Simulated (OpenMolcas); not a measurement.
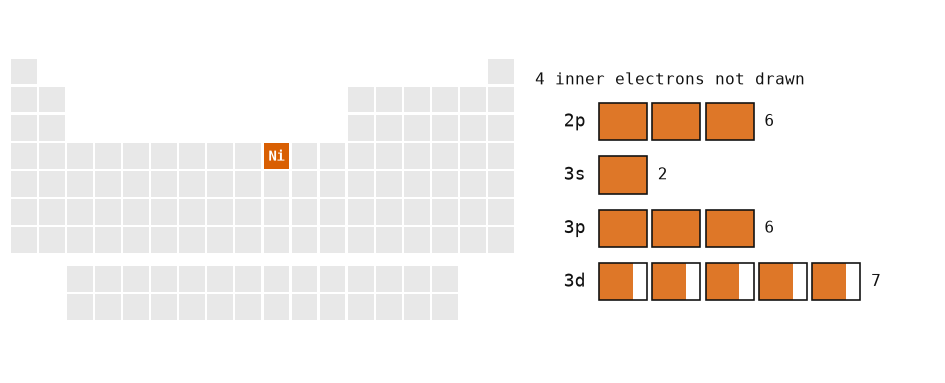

Fig. 1: Left, the place of nickel in the periodic table; right, the outer shells of the leading configuration of the lowest level: a box for each of the 2l + 1 orbitals, shaded by the share of the shell that is filled, with the electron count at the right.

# Multiconfigurational calculation for Ni³⁺ (part 1 of 2)

System: Ni³⁺, among 6 point charges of −1 e at 1.9 Å, tetragonal octahedron (D4h), axial distortion 1.02, whose field is part of the energies.
Method: state-averaged CASSCF, active space 7 electrons in the shell 3d, basis ANO-RCC-VTZP, DKH2 scalar Hamiltonian, spin-orbit coupling by RASSI with atomic mean-field integrals (OpenMolcas).

Input:
```
&GATEWAY
Coord
1

Ni 0.0 0.0 0.0
Basis=ANO-RCC-VTZP
Group=XYZ
NoMove
AngMom=0.0 0.0 0.0
AMFI
XField
3 Angstrom 0
1.900000 0.000000 0.000000 -1.000000
0.000000 1.900000 0.000000 -1.000000
0.000000 0.000000 1.938000 -1.000000
&SEWARD
&RASSCF
FileOrb=start.orb
Symmetry=1
Spin=4
nActEl=7 0 0
Inactive=3 6
Ras2=5 0
CIRoot=10 10 1
SDav=10
CIMx=300
Iter=120 100
PrWF=0.3
OrbListing=Nothing
MaxOrb=0
>>> COPY $Project.JobIph JOB001
&RASSCF
FileOrb=start.orb
Symmetry=1
Spin=2
nActEl=7 0 0
Inactive=3 6
Ras2=5 0
CIRoot=40 40 1
SDav=40
CIMx=300
Iter=120 100
PrWF=0.3
OrbListing=Nothing
MaxOrb=0
>>> COPY $Project.JobIph JOB002
&RASSI
NrOfJobIphs=2 10 40
1 2 3 4 5 6 7 8 9 10
1 2 3 4 5 6 7 8 9 10 11 12 13 14 15 16 17 18 19 20 21 22 23 24 25 26 27
28 29 30 31 32 33 34 35 36 37 38 39 40
IphNames
JOB001
JOB002
EJob
SpinOrbit
DIPRint=1.0
SOCoupling=1000.0
Subsets=2
Property=9
'ANGMOM' 1 'ANGMOM' 2 'ANGMOM' 3 'MLTPL  1' 1 'MLTPL  1' 2 'MLTPL  1' 3
'AMFI' 1 'AMFI' 2 'AMFI' 3
SOProperty=3
'ANGMOM' 1 'ANGMOM' 2 'ANGMOM' 3
```

The file start.orb holds starting orbitals from an earlier step. A driver script formed the levels outside the program, from RASSI's spin-orbit matrix and the active-space energies, averaged over the components of each term or state.

Run as:
```bash
OMP_NUM_THREADS=1 MOLCAS_MEM=1689 MOLCAS_PROJECT=a pymolcas a.inp > a.log  # once for each step of the input, in one work folder
```

Log (extracts):
```
--- SEWARD ---
Basis set label: NI.ANO-RCC...6S5P3D2F1G.

      Electronic valence basis set:
      ------------------
      Associated Effective Charge  28.000000 au
      Associated Actual Charge     28.000000 au
      Nuclear Model: Point charge

      Shell  nPrim  nBasis  Cartesian Spherical Contaminant
         s      21       6        X
         p      15       5        X
         d      10       3                 X
         f       6       2                 X
         g       4       1                 X
                  Relativistic Douglas-Kroll-Hess integrals:
                    - DKH order of Hamiltonian: 2
                    - DKH order of Properties : 0
                  Atomic mean-field integrals
--- RASSCF ---
Wave function specifications:
      -----------------------------

      Number of closed shell electrons          18
      Number of electrons in active shells       7
      Max number of holes in RAS1 space          0
      Max nr of electrons in RAS3 space          0
      Number of inactive orbitals                9
      Number of active orbitals                  5
      Number of secondary orbitals              45
      Spin quantum number                      1.5
      State symmetry                             1
Orbital specifications:
      -----------------------

      Symmetry species                           1   2
                                                ag  au
      Frozen orbitals                            0   0
      Inactive orbitals                          3   6
      Active orbitals                            5   0
      RAS1 orbitals                              0   0
      RAS2 orbitals                              5   0
      RAS3 orbitals                              0   0
      Secondary orbitals                        22  23
      Deleted orbitals                           0   0
      Number of basis functions                 30  29
      Number of CSFs                            10
      Number of root(s) required                10
      Iter CI   SX   CI       RASSCF       Energy    max ROT     max BLB   max BLB  Level Ln srch  Step   QN
          iter iter root      energy       change     param      element    value   shift minimum  type update
 Nr of preliminary CI iterations:   1
      Total energies have been shifted. Add                -1000.00 au
        1   1    9    0  -521.50975321    0.00E+00  -1.70E-01*   8  16 1  6.47E-01*  0.00   0.00    SX    NO
        2   1   10    0  -521.87035861   -3.61E-01*  5.21E-02    6  12 2  4.09E-01*  0.00   0.00    SX    NO
        3   1   10    0  -521.92470771   -5.43E-02*  5.21E-02    5  11 2 -2.22E-01*  0.00   0.00    SX    NO
        4   1   10    0  -521.94503593   -2.03E-02* -3.68E-02    6  12 2  1.65E-01*  0.00   0.00    SX    NO
        5   1   10    0  -521.95379029   -8.75E-03*  1.45E-02    5  11 2 -1.18E-01*  0.00   0.58    LS   YES
        6   1    9    0  -521.96431856   -1.05E-02* -1.86E-03    5  13 1  6.98E-03*  0.00   1.07    QN   YES
        7   1    7    0  -521.96437872   -6.02E-05*  4.04E-05    6  12 2  4.03E-04*  0.00   0.98    QN   YES
        8   1    5    0  -521.96437882   -9.86E-08* -4.65E-06    6  12 2  5.37E-05   0.00   1.09    QN   YES
        9   1    4    0  -521.96437882   -1.57E-09   6.22E-07    3  11 1 -2.04E-06   0.00   1.05    QN   YES
      Convergence after  9 iterations
       10   1    4    0  -521.96437882   -2.96E-12   6.22E-07    5  11 2 -1.03E-07   0.00   1.05    QN   YES
      Natural orbitals and occupation numbers for root  1
      sym 1:   1.173120   1.826880   1.000000   1.826880   1.173120
      Natural orbitals and occupation numbers for root  2
      sym 1:   1.838736   1.838736   1.000000   1.161264   1.161264
      Natural orbitals and occupation numbers for root  3
      sym 1:   1.838736   1.161264   1.161264   1.838736   1.000000
::    RASSCF root number  1 Total energy:  -1521.99815212
::    RASSCF root number  2 Total energy:  -1521.99781172
::    RASSCF root number  3 Total energy:  -1521.99781172
::    RASSCF root number  4 Total energy:  -1521.99260353
::    RASSCF root number  5 Total energy:  -1521.99229651
::    RASSCF root number  6 Total energy:  -1521.99229651
::    RASSCF root number  7 Total energy:  -1521.98558002
::    RASSCF root number  8 Total energy:  -1521.89627498
::    RASSCF root number  9 Total energy:  -1521.89627498
::    RASSCF root number 10 Total energy:  -1521.89468615
--- RASSCF ---
Wave function specifications:
      -----------------------------

      Number of closed shell electrons          18
      Number of electrons in active shells       7
      Max number of holes in RAS1 space          0
      Max nr of electrons in RAS3 space          0
      Number of inactive orbitals                9
      Number of active orbitals                  5
      Number of secondary orbitals              45
      Spin quantum number                      0.5
      State symmetry                             1
Orbital specifications:
      -----------------------

      Symmetry species                           1   2
                                                ag  au
      Frozen orbitals                            0   0
      Inactive orbitals                          3   6
      Active orbitals                            5   0
      RAS1 orbitals                              0   0
      RAS2 orbitals                              5   0
      RAS3 orbitals                              0   0
      Secondary orbitals                        22  23
      Deleted orbitals                           0   0
      Number of basis functions                 30  29
      Number of CSFs                            40
      Number of root(s) required                40
      Iter CI   SX   CI       RASSCF       Energy    max ROT     max BLB   max BLB  Level Ln srch  Step   QN
          iter iter root      energy       change     param      element    value   shift minimum  type update
 Nr of preliminary CI iterations:   1
      Total energies have been shifted. Add                -1000.00 au
        1   1    7    0  -521.82206000    0.00E+00   6.17E-03    5  13 1 -1.57E-02*  0.00   0.00    SX    NO
        2   1    9    0  -521.82232172   -2.62E-04*  2.46E-03    4  12 2 -1.30E-02*  0.00   0.00    SX    NO
        3   1    9    0  -521.82236428   -4.26E-05* -1.97E-03    4  12 2  7.96E-03*  0.00   0.00    SX    NO
        4   1    9    0  -521.82238668   -2.24E-05* -1.46E-03    4  12 2 -6.28E-03*  0.00   0.00    SX    NO
        5   1    8    0  -521.82239937   -1.27E-05*  6.23E-04    4  12 2  4.67E-03*  0.00   0.57    LS   YES
        6   1    5    0  -521.82241585   -1.65E-05*  3.49E-06    5  18 1  1.88E-05   0.00   1.00    QN   YES
        7   1    4    0  -521.82241585   -7.18E-10   5.13E-07    3  11 1  4.90E-06   0.00   1.14    QN   YES
      Convergence after  7 iterations
        8   1    4    0  -521.82241585   -1.43E-11   5.13E-07    5  11 2 -1.95E-07   0.00   1.14    QN   YES
      Natural orbitals and occupation numbers for root  1
      sym 1:   1.590140   1.651774   0.854486   1.590140   1.313460
      Natural orbitals and occupation numbers for root  2
      sym 1:   1.528260   1.628734   1.318513   1.628734   0.895759
      Natural orbitals and occupation numbers for root  3
      sym 1:   1.505232   1.518702   1.181781   1.461523   1.332761
::    RASSCF root number  1 Total energy:  -1521.89678349
::    RASSCF root number  2 Total energy:  -1521.89626173
::    RASSCF root number  3 Total energy:  -1521.89583975
::    RASSCF root number  4 Total energy:  -1521.89583975
::    RASSCF root number  5 Total energy:  -1521.89566320
::    RASSCF root number  6 Total energy:  -1521.89530533
::    RASSCF root number  7 Total energy:  -1521.89479700
::    RASSCF root number  8 Total energy:  -1521.89479700
::    RASSCF root number  9 Total energy:  -1521.89366526
::    RASSCF root number 10 Total energy:  -1521.86464444
::    RASSCF root number 11 Total energy:  -1521.86461736
::    RASSCF root number 12 Total energy:  -1521.86461736
::    RASSCF root number 13 Total energy:  -1521.86354203
::    RASSCF root number 14 Total energy:  -1521.86345973
::    RASSCF root number 15 Total energy:  -1521.86345973
::    RASSCF root number 16 Total energy:  -1521.86274525
::    RASSCF root number 17 Total energy:  -1521.86217801
::    RASSCF root number 18 Total energy:  -1521.86190056
::    RASSCF root number 19 Total energy:  -1521.86190056
::    RASSCF root number 20 Total energy:  -1521.86135952
::    RASSCF root number 21 Total energy:  -1521.85788037
::    RASSCF root number 22 Total energy:  -1521.85788037
::    RASSCF root number 23 Total energy:  -1521.85753670
::    RASSCF root number 24 Total energy:  -1521.85092680
::    RASSCF root number 25 Total energy:  -1521.85040097
::    RASSCF root number 26 Total energy:  -1521.84942594
::    RASSCF root number 27 Total energy:  -1521.84942594
::    RASSCF root number 28 Total energy:  -1521.84897312
::    RASSCF root number 29 Total energy:  -1521.76524537
::    RASSCF root number 30 Total energy:  -1521.76524537
```

(Continued in part 2.) Outcome of the run: converged.

Timing: the OpenMolcas run behind this needed 9.6 s of wall time on one thread of Arm Neoverse V2. The host was shared with other jobs.
